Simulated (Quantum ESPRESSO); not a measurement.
**Energy of ZrB along an even scaling of the cell**

System: ZrB (2 atoms in the cell).
Method: Kohn-Sham DFT of a periodic cell, PBE, SSSP 1.3 efficiency PBE, no spin polarisation (Quantum ESPRESSO 7.5).

The 7 runs differ only in the geometry, by an even scaling of the cell at fixed fractional positions. The structure derives from an entry of the Crystallography Open Database.

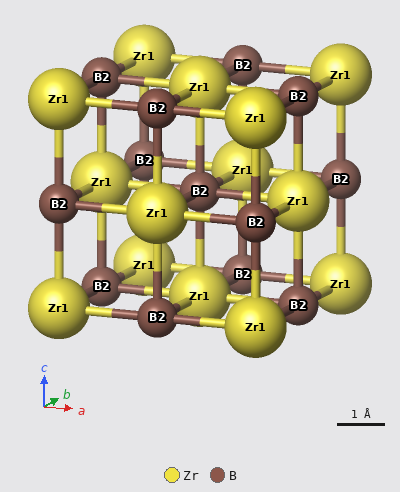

Figure 1. The structure of run 4 (ball-and-stick view of the cell 4 times as large as that of the calculation, set on its symmetry axes, seen slightly off an axis; atoms are numbered from 1 in the order of the input).

## The input of run 4
```
&CONTROL
  calculation = 'scf'
  prefix = 'pwscf'
  outdir = './tmp'
  pseudo_dir = './pseudo'
  tprnfor = .true.
  tstress = .true.
  disk_io = 'low'
/
&SYSTEM
  ibrav = 0
  nat = 2
  ntyp = 2
  ecutwfc = 55
  ecutrho = 440
  nbnd = 13
  occupations = 'smearing'
  smearing = 'fd'
  degauss = 0.00367493
/
&ELECTRONS
  conv_thr = 4d-10
  electron_maxstep = 120
  mixing_beta = 0.5
/
ATOMIC_SPECIES
Zr    91.2240 Zr_pbe_v1.uspp.F.UPF
B     10.8100 b_pbe_v1.4.uspp.F.UPF
CELL_PARAMETERS angstrom
   0.0000000000    2.3250000000    2.3250000000
   2.3250000000    0.0000000000    2.3250000000
   2.3250000000    2.3250000000    0.0000000000
ATOMIC_POSITIONS crystal
Zr     0.0000000000    0.0000000000    0.0000000000
B      0.5000000000    0.5000000000    0.5000000000
K_POINTS automatic
10 10 10 0 0 0
```

## File pp_density.in of run 4
```
&INPUTPP
  prefix = 'pwscf'
  outdir = './tmp'
  filplot = 'density.dat'
  plot_num = 0
/
&PLOT
  nfile = 1
  filepp(1) = 'density.dat'
  iflag = 3
  output_format = 6
  fileout = 'density.cube'
/
```

## File pp_potential.in of run 4
```
&INPUTPP
  prefix = 'pwscf'
  outdir = './tmp'
  filplot = 'potential.dat'
  plot_num = 11
/
&PLOT
  nfile = 1
  filepp(1) = 'potential.dat'
  iflag = 3
  output_format = 6
  fileout = 'potential.cube'
/
```

Command:
```bash
OMP_NUM_THREADS=1 pw.x -in pw.in > pw.out
OMP_NUM_THREADS=1 pp.x -in pp_density.in > pp_density.out
OMP_NUM_THREADS=1 pp.x -in pp_potential.in > pp_potential.out
```

Run 3 has the same physical settings and fractional positions; its lattice vectors (Å) are:
```
   0.000000    2.309396    2.309396
   2.309396    0.000000    2.309396
   2.309396    2.309396    0.000000
```

## Results, with one run withheld

| run | volume per atom (Å³) | free energy per atom, from the lowest run given (meV) | pressure (GPa) |
| --- | --- | --- | --- |
| 1 | 11.814 | 330.83 | 53.63 |
| 2 | 12.065 | 252.11 | 46.66 |
| 3 | 12.317 | ? | ? |
| 4 | 12.568 | 125.35 | 34.34 |
| 5 | 12.819 | 75.65 | 28.93 |
| 6 | 13.071 | 34.10 | 23.97 |
| 7 | 13.322 | 0.00 | 19.42 |

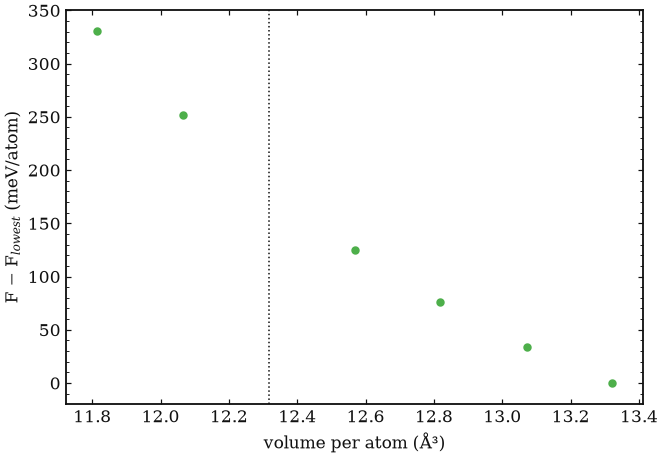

Figure 2. Free energy per atom of the runs given; the dotted line marks run 3.

Fit the runs given and predict run 3.

A cubic polynomial in V^(−2/3) (the Birch–Murnaghan form), fitted to the 6 runs given, misses them by at most 0.06 meV per atom. With x = V^(−2/3) − 0.18477 Å⁻², it reads F = 120.45 + 21618 x + 5.802e+05 x² − 1.9606e+05 x³ (meV per atom). At run 3 it gives 183.74 meV per atom, and the run itself gives 183.89. The slope of the fit gives a pressure −dF/dV of 40.29 GPa there, and the run prints 40.24 GPa. The fit has no minimum inside this range.

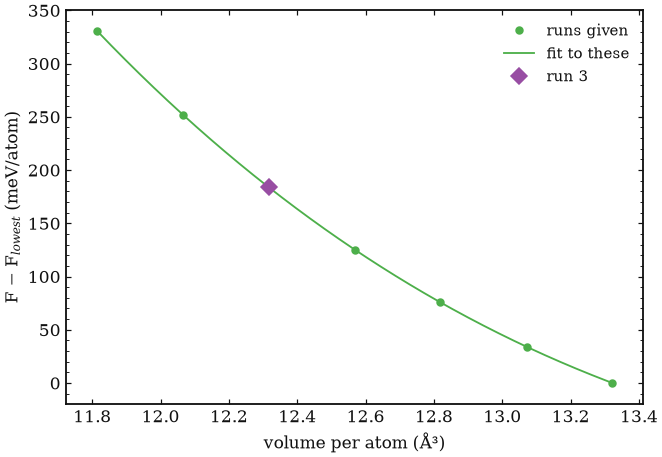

Figure 3. The fit and the withheld run.

## Some lines of the output (run 3)
```
[...]
     unit-cell volume          =     166.2346 (a.u.)^3
     number of k points=    47  Fermi-Dirac smearing, width (Ry)=  0.0037
     total energy              =    -105.51051173 Ry
     total energy              =    -105.56283793 Ry
     total energy              =    -105.56503684 Ry
     total energy              =    -105.56507494 Ry
     total energy              =    -105.56508243 Ry
     total energy              =    -105.56508279 Ry
     the Fermi energy is    15.0137 ev
!    total energy              =    -105.56508279 Ry
     The total energy is F=E-TS. E is the sum of the following terms:
     Computing stress (Cartesian axis) and pressure
          total   stress  (Ry/bohr**3)                   (kbar)     P=      402.41
```

Notes on the run: negative rho.

Timing: 7 timed runs behind this (PBE single point; inputs of 2 atoms) took 9.8 to 13 s of wall time each (median 11 s), on one thread of Arm Neoverse V2. The hosts were shared with other jobs, which can slow a run.
